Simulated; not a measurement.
# How KZnF₃ absorbs light

KZnF₃, cubic, space group Pm3̄m (No. 221), a = 4.050 Å. The response was computed with PBE, from independent transitions between the bands, on a mesh of 8 × 8 × 8 k-points, with Gaussian lines of 0.33 eV full width. The curve follows from the dielectric function.

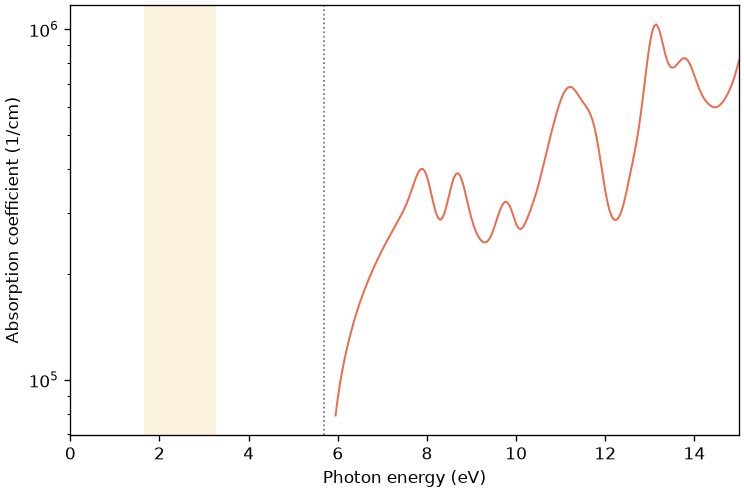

The dotted line marks the smallest vertical gap on the mesh, 5.69 eV. The absorption curve is drawn from 5.9 eV on, since nearer the gap the width of the lines shapes it. At 7.0 eV the coefficient is 240000 per cm, so the intensity falls to 1/e within 42.5 nm. Visible light is shaded. All of it lies below the calculated gap, so a perfect crystal would be colourless at this level.

Weak waves in the curves can still stem from the k-mesh. No excitons are included, and in a crystal with so wide a gap they dominate the measured onset. Local fields are left out too. The smallest gap of all, 3.86 eV on the mesh, is indirect; the weak absorption that sets in there needs phonons and is missing here. PBE as a rule gives too small gaps, so direct absorption probably starts at a higher energy in the real crystal.

The run (SCF and optical response, PBE, KZnF3, 5 atoms, k-mesh 6×6×6, cutoff 420 eV, dense mesh 8×8×8) took 5.5 s on 4 threads of Intel Xeon 6975P-C (Granite Rapids), shared host.
